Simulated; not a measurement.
# Infrared lines of LiF

Griceite (LiF) in the cubic space group Fm3̄m; a = 3.907 Å. Zone-centre modes computed with LDA by linear response, at the computed lattice constants. Each line is drawn with a width of 8 cm⁻¹, chosen for the plot; the lines are those of transverse modes, and the longitudinal ones of polar modes lie higher.

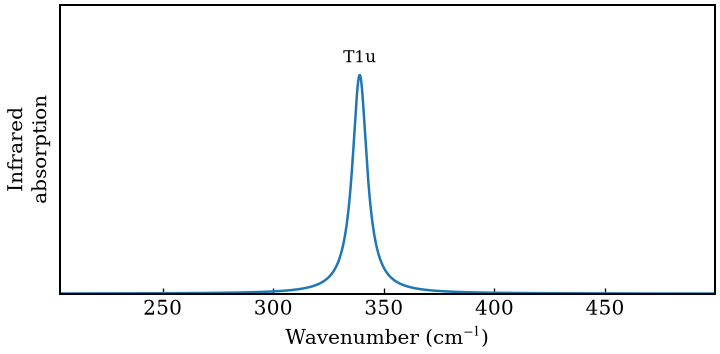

With two atoms in the primitive cell there are 3 optical modes. The two transverse ones lie at 339.1 cm⁻¹; the longitudinal one is lifted by its electric field. The vibrations raise the dielectric constant from 2.12 (electrons alone) to 8.23. By the Lyddane–Sachs–Teller relation the longitudinal partner of the single infrared mode then lies at 668 cm⁻¹.

The run (DFPT phonons, LDA, LiF, 2 atoms, k-mesh 12×12×12, cutoff 420 eV) took 6.2 s on 4 threads of Arm Neoverse N1, shared host.
